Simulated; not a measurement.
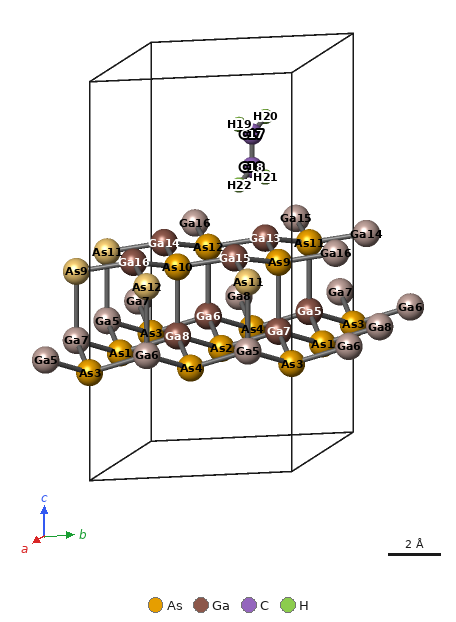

The input geometry (ball-and-stick view of the cell of the calculation, with the vacuum cut short, seen slightly off an axis; neighbours outside the cell are drawn fainter; atoms are numbered from 1 in the order of the input). An atom can appear more than once, as a periodic image.

**Run report: Ga4As4H2C, geometry relaxation (part 1 of 3)**

Ga4As4H2C (slab, 22 atoms in the cell), computed with DFT PBE, scalar-relativistic, plane waves, PAW, no spin polarisation.

The structure derives from an entry of the Crystallography Open Database. The input holds or restrains some coordinates. Forces given for the steps count only the free coordinates. It belongs to a series of runs on one base structure; here: 1 C2H4 a cell, upright, over a top Ga site. Figures and captions count atoms from 1; the log counts them from 0 in places.

What the program printed:
```
Engine: dft, x86_64-unknown-linux-gnu
Pseudopotentials: kind: paw
Pseudopotential: As, paw, valence charge 15, recommended cutoff 420 eV (normal), As.paw
Pseudopotential: Ga, paw, valence charge 13, recommended cutoff 420 eV (normal), Ga.paw
Pseudopotential: C, paw, valence charge 4, recommended cutoff 420 eV (normal), C.paw
Pseudopotential: H, paw, valence charge 1, recommended cutoff 420 eV (normal), H.paw
Functional definition: PBE
  parameter kappa = 0.804
  parameter beta = 0.06672455060314922
  exchange = pbe_x(kappa = kappa, mu = beta*pi^2/3)
  correlation = pbe_c(beta = beta)
Crystal: 22 atoms, lattice volume = 1404.799 Å³
Basis set: ecut = 420 eV, 27557 PW (Γ), exchange–correlation on 120×120×360 points (8 copies of the dense FFT grid, shifted against one another)
Bands: 142, of which v1, the nominal top of the filled ones, is band 118 counted from 1 (117 counted from 0)
Symmetry: 1 space group operations
Space group: P1 (ITA 1), of the structure as read, at distance tolerance 1.1e-4 Å
k-points: 4
Non-local potential: As, projectors of the file, l = 0: 2, l = 1: 2, l = 2: 3, l = 3: 1
Non-local potential: Ga, projectors of the file, l = 0: 2, l = 1: 2, l = 2: 3, l = 3: 1
Non-local potential: C, projectors of the file, l = 0: 2, l = 1: 2, l = 2: 1
Non-local potential: H, projectors of the file, l = 0: 2, l = 1: 1
PAW form: soft (Blöchl's): semilocal exchange-correlation on the pseudo side does not see the compensation charge
PAW one-centre angular grid: As, 590 points (default); XC on 64 Gauss nodes
PAW one-centre angular grid: Ga, 590 points (default); XC on 64 Gauss nodes
PAW one-centre angular grid: C, 110 points (default); XC on 64 Gauss nodes
PAW one-centre angular grid: H, 110 points (default); XC on 64 Gauss nodes
Initial density: superposition of atomic densities (neutral atoms: chi_scale 0, normalization atom), corrected by the library's trained network
Initial wavefunctions: pseudopotential atomic-orbital guess
Functional: x = pbe(κ = 0.804, μ = 0.2195149727645171), c = pbe(β = 0.06672455060314922)
SCF iter   1: F=—  HF=-69677.860279 eV  |F-HF|=—  |Δ(HF+E_count)|=         —  Δρ=1.80e-3  dr2=3.02e-1  ethr=1.77e-3  p=0.463 e·Å  D=5.97e-2 V/Å  ΔV_dip=-1.47 eV  dr2_dipole=1.23e-1  V_vac-E_F(+/−)=3.93/5.39 eV  ⟨swp⟩=6.0  Hψ=2194  notcnv=0  defer=28
efield: sawtooth ramp at fractional position 0.9878 (placed from the atoms, in the widest stretch of the axis that holds none; the zero of the levels goes with the place), width 0.0400; the density the first Hamiltonian is built on has a dipole p = 0.463 e·Å; the dipole correction subtracts the counter field D = 5.97e-2 V/Å, which shifts the + side's vacuum level by -1.47 eV against the − side's; the planar-averaged density in the ramp window peaks in size at 3.0e-5 e/Å³
preconditioner: auto → LDOS  [insulator: Δε(μ)=0.842 eV  Ē_g=13.466 eV  σ=0.050 eV  W_gap=0.53  n_scr=212 (ndim 8)  ℏωp=12.4 eV  f_vac=0.652  D(μ)=12.98/eV (n_scr^D=52)  ε∞_Penn≈1.8  β→1.0]
SCF iter   2: F=—  HF=-69677.913826 eV  |F-HF|=—  |Δ(HF+E_count)|=   5.35e-2  Δρ=2.53e-3  dr2=4.83e-1  ethr=1.28e-4  p=0.907 e·Å  D=1.17e-1 V/Å  ΔV_dip=-2.87 eV  dr2_dipole=1.34e-1  V_vac-E_F(+/−)=2.67/5.55 eV  ⟨swp⟩=3.0  Hψ=1021  notcnv=0  defer=67
SCF iter   3: F=—  HF=-69677.834104 eV  |F-HF|=—  |Δ(HF+E_count)|=   7.97e-2  Δρ=8.41e-4  dr2=4.90e-2  ethr=1.28e-4  p=0.696 e·Å  D=8.97e-2 V/Å  ΔV_dip=-2.20 eV  dr2_dipole=4.34e-3  V_vac-E_F(+/−)=3.28/5.48 eV  ⟨swp⟩=3.0  Hψ=1022  notcnv=0  defer=67
SCF iter   4: F=—  HF=-69677.824320 eV  |F-HF|=—  |Δ(HF+E_count)|=   9.78e-3  Δρ=1.53e-4  dr2=7.46e-4  ethr=2.08e-5  p=0.710 e·Å  D=9.15e-2 V/Å  ΔV_dip=-2.25 eV  dr2_dipole=8.23e-5  V_vac-E_F(+/−)=3.22/5.47 eV  ⟨swp⟩=2.0  Hψ=671  notcnv=0  defer=67
SCF iter   5: F=—  HF=-69677.824448 eV  |F-HF|=—  |Δ(HF+E_count)|=   1.28e-4  Δρ=9.58e-5  dr2=1.85e-4  ethr=3.16e-7  p=0.718 e·Å  D=9.25e-2 V/Å  ΔV_dip=-2.27 eV  dr2_dipole=2.68e-7  V_vac-E_F(+/−)=3.20/5.47 eV  ⟨swp⟩=2.2  Hψ=882  notcnv=0  defer=67
SCF iter   6: F=-69677.824412 eV  HF=-69677.824430 eV  |F-HF|=1.85e-5  |Δ(HF+E_count)|=   1.78e-5  Δρ=4.15e-5  dr2=3.77e-5  ethr=1.69e-8  p=0.717 e·Å  D=9.23e-2 V/Å  ΔV_dip=-2.27 eV  dr2_dipole=5.99e-7  V_vac-E_F(+/−)=3.20/5.47 eV  ⟨swp⟩=23.2  Hψ=5449  notcnv=0
SCF 1 converged in 6 iterations: F = -69677.824412 eV  dr2 = 3.77e-5
  greatest PAW one-centre occupation: 0.999 electrons in one spin orbital (limit 2), on the As atom at site 0 (counted from 0), in its partial waves of l = 2
relax step   1: F+E_penalty+E_count = -69677.82441190 eV  Δ(F+E_penalty+E_count) = +0.000e0 eV  max|allowed force component| = 5.671e-1 eV/Å  Δτ_max = 0.0000 Å  (6 SCF iters, dr2 threshold 4.00e-5 eV, accepted)
Initial density: handed on by an earlier stage of this run
Initial wavefunctions: those handed on with the density
iter 1 solved again at ethr=2.74e-4 eV; its pass at ethr=3.10e-3 eV (dr2=6.47e-1 eV) is discarded
SCF iter   1: F=—  HF=-69678.011483 eV  |F-HF|=—  |Δ(HF+E_count)|=         —  Δρ=9.68e-3  dr2=6.51e-1  ethr=2.74e-4  p=0.717 e·Å  D=9.23e-2 V/Å  ΔV_dip=-2.27 eV  dr2_dipole=1.12e-4  V_vac-E_F(+/−)=3.20/5.47 eV  ⟨swp⟩=1.0  Hψ=1957  notcnv=0  defer=60
efield: sawtooth ramp at fractional position 0.9878 (handed on by an earlier solve), width 0.0400; the density the first Hamiltonian is built on has a dipole p = 0.717 e·Å; the dipole correction subtracts the counter field D = 9.23e-2 V/Å, which shifts the + side's vacuum level by -2.27 eV against the − side's; the planar-averaged density in the ramp window peaks in size at 4.9e-6 e/Å³
preconditioner: auto → LDOS  [metal: Δε(μ)=0.001 eV  Ē_g=13.379 eV  σ=0.050 eV  W_gap=0.01  n_scr=212 (ndim 8)  ℏωp=12.4 eV  f_vac=0.652  D(μ)=11.28/eV (n_scr^D=50)  β→1.0]
SCF iter   2: F=—  HF=-69678.231389 eV  |F-HF|=—  |Δ(HF+E_count)|=   2.20e-1  Δρ=7.27e-3  dr2=1.43e0  ethr=2.74e-4  p=0.522 e·Å  D=6.72e-2 V/Å  ΔV_dip=-1.65 eV  dr2_dipole=1.72e-3  V_vac-E_F(+/−)=3.83/5.49 eV  ⟨swp⟩=3.8  Hψ=961  notcnv=0  defer=60
SCF iter   3: F=—  HF=-69677.926882 eV  |F-HF|=—  |Δ(HF+E_count)|=   3.05e-1  Δρ=2.57e-3  dr2=1.19e-1  ethr=2.74e-4  p=0.689 e·Å  D=8.87e-2 V/Å  ΔV_dip=-2.18 eV  dr2_dipole=3.03e-4  V_vac-E_F(+/−)=3.30/5.48 eV  ⟨swp⟩=3.0  Hψ=1049  notcnv=0  defer=68
SCF iter   4: F=—  HF=-69677.902490 eV  |F-HF|=—  |Δ(HF+E_count)|=   2.44e-2  Δρ=4.40e-4  dr2=4.27e-3  ethr=5.02e-5  p=0.678 e·Å  D=8.73e-2 V/Å  ΔV_dip=-2.15 eV  dr2_dipole=2.60e-4  V_vac-E_F(+/−)=3.33/5.48 eV  ⟨swp⟩=2.0  Hψ=720  notcnv=0  defer=68
SCF iter   5: F=—  HF=-69677.902079 eV  |F-HF|=—  |Δ(HF+E_count)|=   4.11e-4  Δρ=1.42e-4  dr2=6.98e-4  ethr=1.81e-6  p=0.690 e·Å  D=8.88e-2 V/Å  ΔV_dip=-2.18 eV  dr2_dipole=1.13e-4  V_vac-E_F(+/−)=3.29/5.48 eV  ⟨swp⟩=2.0  Hψ=859  notcnv=0  defer=68
SCF iter   6: F=—  HF=-69677.901977 eV  |F-HF|=—  |Δ(HF+E_count)|=   1.01e-4  Δρ=4.09e-5  dr2=2.83e-5  ethr=2.96e-7  p=0.685 e·Å  D=8.83e-2 V/Å  ΔV_dip=-2.17 eV  dr2_dipole=1.63e-7  V_vac-E_F(+/−)=3.31/5.48 eV  ⟨swp⟩=2.0  Hψ=700  notcnv=0  defer=68
SCF iter   7: F=-69677.901973 eV  HF=-69677.901981 eV  |F-HF|=7.84e-6  |Δ(HF+E_count)|=   3.72e-6  Δρ=1.64e-5  dr2=1.14e-5  ethr=8.52e-9  p=0.685 e·Å  D=8.83e-2 V/Å  ΔV_dip=-2.17 eV  dr2_dipole=1.78e-8  V_vac-E_F(+/−)=3.31/5.48 eV  ⟨swp⟩=22.0  Hψ=5711  notcnv=0
SCF 2 converged in 7 iterations: F = -69677.901973 eV  dr2 = 1.14e-5
relax step   2: F+E_penalty+E_count = -69677.90197306 eV  Δ(F+E_penalty+E_count) = -7.756e-2 eV  max|allowed force component| = 2.404e-1 eV/Å  Δτ_max = 0.1951 Å  (7 SCF iters, dr2 threshold 2.01e-5 eV, accepted)
[... from here on the SCF iterations and repeated set-up lines of each step are left out, up to the last step ...]
SCF 3 converged in 9 iterations: F = -69677.929235 eV  dr2 = 1.18e-6
relax step   3: F+E_penalty+E_count = -69677.92923521 eV  Δ(F+E_penalty+E_count) = -2.726e-2 eV  max|allowed force component| = 1.677e-1 eV/Å  Δτ_max = 0.1911 Å  (9 SCF iters, dr2 threshold 3.61e-6 eV, accepted)
SCF 4 converged in 9 iterations: F = -69677.943510 eV  dr2 = 1.05e-7
relax step   4: F+E_penalty+E_count = -69677.94351023 eV  Δ(F+E_penalty+E_count) = -1.428e-2 eV  max|allowed force component| = 2.148e-1 eV/Å  Δτ_max = 0.1952 Å  (9 SCF iters, dr2 threshold 5.05e-6 eV, accepted)
SCF 5 converged in 7 iterations: F = -69677.955652 eV  dr2 = 1.59e-6
relax step   5: F+E_penalty+E_count = -69677.95565224 eV  Δ(F+E_penalty+E_count) = -1.214e-2 eV  max|allowed force component| = 1.095e-1 eV/Å  Δτ_max = 0.1646 Å  (7 SCF iters, dr2 threshold 2.24e-5 eV, accepted)
SCF 6 converged in 8 iterations: F = -69677.961280 eV  dr2 = 1.72e-6
relax step   6: F+E_penalty+E_count = -69677.96127951 eV  Δ(F+E_penalty+E_count) = -5.627e-3 eV  max|allowed force component| = 9.718e-2 eV/Å  Δτ_max = 0.1658 Å  (8 SCF iters, dr2 threshold 3.12e-6 eV, accepted)
SCF 7 converged in 9 iterations: F = -69677.965266 eV  dr2 = 1.65e-6
relax step   7: F+E_penalty+E_count = -69677.96526588 eV  Δ(F+E_penalty+E_count) = -3.986e-3 eV  max|allowed force component| = 7.447e-2 eV/Å  Δτ_max = 0.1820 Å  (9 SCF iters, dr2 threshold 2.46e-6 eV, accepted)
SCF 8 converged in 9 iterations: F = -69677.967370 eV  dr2 = 1.44e-6
relax step   8: F+E_penalty+E_count = -69677.96737001 eV  Δ(F+E_penalty+E_count) = -2.104e-3 eV  max|allowed force component| = 4.216e-2 eV/Å  Δτ_max = 0.1601 Å  (9 SCF iters, dr2 threshold 3.26e-6 eV, accepted)
SCF iter   1: F=—  HF=-69677.979661 eV  |F-HF|=—  |Δ(HF+E_count)|=         —  Δρ=3.21e-3  dr2=6.71e-2  ethr=2.76e-4  p=0.636 e·Å  D=8.20e-2 V/Å  ΔV_dip=-2.01 eV  dr2_dipole=3.25e-4  V_vac-E_F(+/−)=3.45/5.47 eV  ⟨swp⟩=3.8  Hψ=1079  notcnv=0  defer=65
efield: sawtooth ramp at fractional position 0.9878 (handed on by an earlier solve), width 0.0400; the density the first Hamiltonian is built on has a dipole p = 0.636 e·Å; the dipole correction subtracts the counter field D = 8.20e-2 V/Å, which shifts the + side's vacuum level by -2.01 eV against the − side's; the planar-averaged density in the ramp window peaks in size at 6.5e-6 e/Å³
preconditioner: auto → LDOS  [metal: Δε(μ)=0.000 eV  Ē_g=13.388 eV  σ=0.050 eV  W_gap=0.00  n_scr=212 (ndim 8)  ℏωp=12.4 eV  f_vac=0.650  D(μ)=11.28/eV (n_scr^D=50)  β→1.0]
SCF iter   2: F=—  HF=-69677.996691 eV  |F-HF|=—  |Δ(HF+E_count)|=   1.70e-2  Δρ=2.22e-3  dr2=1.22e-1  ethr=2.84e-5  p=0.568 e·Å  D=7.31e-2 V/Å  ΔV_dip=-1.80 eV  dr2_dipole=2.46e-3  V_vac-E_F(+/−)=3.67/5.47 eV  ⟨swp⟩=3.0  Hψ=852  notcnv=0  defer=68
SCF iter   3: F=—  HF=-69677.973784 eV  |F-HF|=—  |Δ(HF+E_count)|=   2.29e-2  Δρ=1.21e-3  dr2=2.87e-2  ethr=2.84e-5  p=0.645 e·Å  D=8.31e-2 V/Å  ΔV_dip=-2.04 eV  dr2_dipole=2.56e-4  V_vac-E_F(+/−)=3.42/5.47 eV  ⟨swp⟩=3.0  Hψ=715  notcnv=0  defer=68
SCF iter   4: F=—  HF=-69677.967860 eV  |F-HF|=—  |Δ(HF+E_count)|=   5.92e-3  Δρ=3.19e-4  dr2=2.00e-3  ethr=1.22e-5  p=0.640 e·Å  D=8.24e-2 V/Å  ΔV_dip=-2.02 eV  dr2_dipole=2.41e-5  V_vac-E_F(+/−)=3.44/5.47 eV  ⟨swp⟩=2.0  Hψ=671  notcnv=0  defer=68
SCF iter   5: F=—  HF=-69677.967425 eV  |F-HF|=—  |Δ(HF+E_count)|=   4.35e-4  Δρ=4.91e-5  dr2=4.79e-5  ethr=8.47e-7  p=0.636 e·Å  D=8.19e-2 V/Å  ΔV_dip=-2.01 eV  dr2_dipole=5.14e-7  V_vac-E_F(+/−)=3.45/5.47 eV  ⟨swp⟩=3.0  Hψ=720  notcnv=0  defer=68
SCF iter   6: F=—  HF=-69677.967579 eV  |F-HF|=—  |Δ(HF+E_count)|=   1.53e-4  Δρ=8.68e-6  dr2=2.48e-6  ethr=2.03e-8  p=0.636 e·Å  D=8.19e-2 V/Å  ΔV_dip=-2.01 eV  dr2_dipole=2.94e-9  V_vac-E_F(+/−)=3.45/5.47 eV  ⟨swp⟩=3.0  Hψ=803  notcnv=0  defer=66
SCF iter   7: F=—  HF=-69677.967579 eV  |F-HF|=—  |Δ(HF+E_count)|=   1.47e-7  Δρ=4.44e-6  dr2=9.66e-7  ethr=1.05e-9  p=0.636 e·Å  D=8.19e-2 V/Å  ΔV_dip=-2.01 eV  dr2_dipole=3.23e-11  V_vac-E_F(+/−)=3.45/5.47 eV  ⟨swp⟩=2.0  Hψ=729  notcnv=0  defer=66
SCF iter   8: F=—  HF=-69677.967579 eV  |F-HF|=—  |Δ(HF+E_count)|=   9.33e-9  Δρ=3.23e-6  dr2=5.47e-7  ethr=4.09e-10  p=0.636 e·Å  D=8.19e-2 V/Å  ΔV_dip=-2.01 eV  dr2_dipole=1.85e-13  V_vac-E_F(+/−)=3.45/5.47 eV  ⟨swp⟩=2.0  Hψ=592  notcnv=0  defer=66
SCF iter   9: F=—  HF=-69677.967579 eV  |F-HF|=—  |Δ(HF+E_count)|=   1.17e-8  Δρ=1.94e-6  dr2=1.64e-7  ethr=2.32e-10  p=0.636 e·Å  D=8.19e-2 V/Å  ΔV_dip=-2.01 eV  dr2_dipole=4.03e-12  V_vac-E_F(+/−)=3.45/5.47 eV  ⟨swp⟩=2.0  Hψ=630  notcnv=0  defer=66
SCF iter  10: F=-69677.967579 eV  HF=-69677.967579 eV  |F-HF|=1.64e-9  |Δ(HF+E_count)|=   3.08e-8  Δρ=5.88e-7  dr2=6.07e-9  ethr=4.24e-11  p=0.636 e·Å  D=8.19e-2 V/Å  ΔV_dip=-2.01 eV  dr2_dipole=6.00e-11  V_vac-E_F(+/−)=3.45/5.47 eV  ⟨swp⟩=17.8  Hψ=3974  notcnv=0
SCF 9 converged in 10 iterations: F = -69677.967579 eV  dr2 = 6.07e-9
relax step   9: F+E_penalty+E_count = -69677.96757863 eV  Δ(F+E_penalty+E_count) = -2.086e-4 eV  max|allowed force component| = 2.121e-2 eV/Å  Δτ_max = 0.0639 Å  (10 SCF iters, accepted)
```

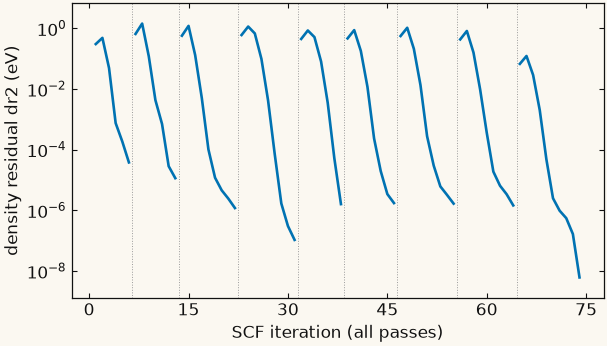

Convergence of the self-consistent field: density residual dr2 against the SCF iteration. The dotted lines part the SCF passes of the relaxation: geometry steps, rejected trials and re-solves on a re-selected basis. The 9 passes take 6 to 10 iterations each, 74 in all.

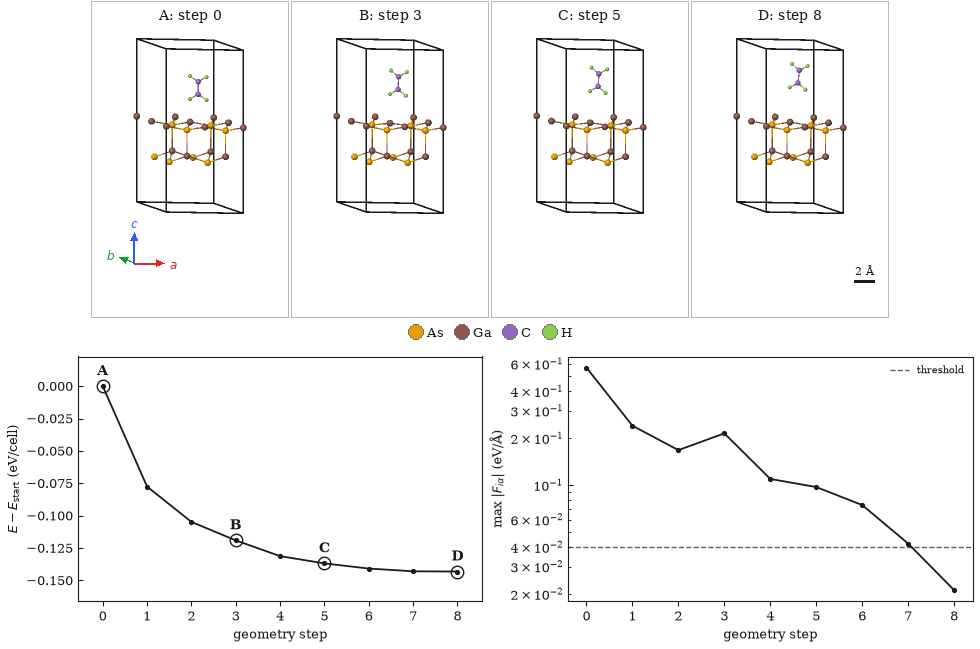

Frames of the restrained relaxation (ball-and-stick view of the cell of the calculation, with the vacuum cut short (origin shifted), seen slightly off an axis) above the curves, on which the letters mark them (the first geometry is step 0 here and step 1 in the log).

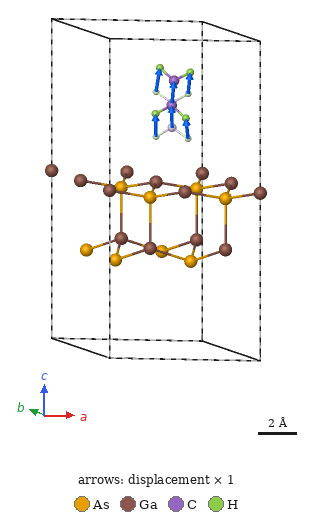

Start (faint) and end (solid) with the displacements as blue arrows, at true length (ball-and-stick view of the cell of the calculation, with the vacuum cut short (origin shifted), seen slightly off an axis). The largest move is that of H20, 1.31 Å. Largest moves by element: H 1.31 Å, C 1.22 Å, Ga 0.01 Å. As stays in place. The lattice vectors keep their values. Distances before and after: C17–H19 1.085 → 1.091 Å. Among the angles that change: H19–C17–H20 119.5° → 116.6°. After 8 geometry steps the energy has fallen by 0.143 eV per cell of the calculation. Largest force component: 0.57 eV/Å at the start, 0.021 eV/Å at the end. (Atoms are counted from 1 in the order of the input.)

Run time: the PBE relaxation behind this (22 atoms in its input) took 2.1 min on 4 threads of Intel Xeon Platinum 8488C (Sapphire Rapids), with a peak memory of 3.9 GiB. Command: `dft run input.yaml --threads 4 --pin off --max-ram 10240MiB --backend cpu --events-out ev --progress --plain --runs-dir out`. The host was shared, so the time is rough. The program was a development build.
